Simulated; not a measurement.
Input

```
crystal:
  lattice:
    - [4.065721028, 0.0, 0.0]
    - [-2.032860514, 5.7861827985, 0.0]
    - [0.0, 0.0, 20.5732806418]
  atoms:
    - { symbol: Cu, position: [0.4042910994, 0.8085821989, 0.19442694] }
    - { symbol: Sr, position: [0.6851493194, 0.3702986387, 0.2170619516] }
    - { symbol: Si, position: [0.9660075392, 0.9320150785, 0.2396969634] }
    - { symbol: Cu, position: [0.0910724124, 0.1821142139, 0.3300948225] }
    - { symbol: Sr, position: [0.374593336, 0.7491078549, 0.3591311572] }
    - { symbol: Si, position: [0.6611882344, 0.3223570255, 0.3681124451] }
    - { symbol: Cl, position: [0.6611882344, 0.8223570255, 0.4750472621] }
basis:
  ecutwfc: 420
kpoints:
  mp_grid: { grid: [7, 5, 1] }
hamiltonian:
  xc: pbe
  dispersion: d3bj
scf:
  occupations: { method: gaussian, width: 0.1 }
output:
  forces: true
  eigenvalues: true
  write_density: true
  write_potential: true
  elf: true
  volumetric_format: npy
efield:
  axis: 3
  dipole_correction: true
  ramp_width: 0.04
```

Launched as:

```sh
dft run input.yaml --threads 1 --pin off --max-ram 3072MiB --backend cpu --events-out ev --progress --plain --runs-dir out
```

Not relaxed (largest force 0.7 eV/Å); computed without spin polarisation.

Theory: DFT PBE+D3(BJ), scalar-relativistic, plane waves, PAW.

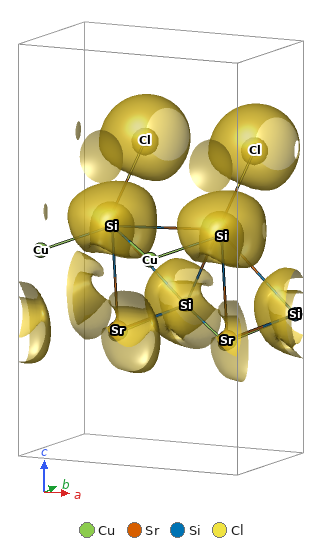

Sr2Cu2Si2Cl (slab). Isosurface of the ELF at 0.7 (yellow), seen slightly off an axis. Only the valence region is drawn (cores and ρ < 0.01 e/Å³ removed). Sticks mark near contacts.

In a PAW calculation such maps are meaningful between the atoms, not at the nuclei.

Question: Describe the localisation domains.

Answer: The surface consists of one region wrapped around Cl (its valence shell) and two regions wrapped around Si (the valence shell of each), counted in one cell of 7 atoms. Counts are for one cell; the picture repeats the cell along the surface.

Values along the shortest contacts:
Cu–Si (2.32 Å): the ELF peaks at about 0.80 in the valence shell of Si, 0.9 Å from its nucleus, and is about 0.55 at the midpoint. Sr–Cl (2.63 Å): the ELF peaks at about 0.85 in the valence shell of Cl, 0.8 Å from its nucleus, and is about 0.20 at the midpoint (no localised pair shows between them).

Question: Does the calculation make it a metal, or give it a gap?

Answer: It is gapless in this calculation (a metal or semimetal).

Run time: the PBE+D3(BJ) single point behind this (7 atoms in its input) took 51 s of wall time on one thread of Intel Xeon Platinum 8259CL (Skylake/Cascade Lake), with a peak memory of 0.79 GiB. The host was shared with other jobs. The program was a development build.
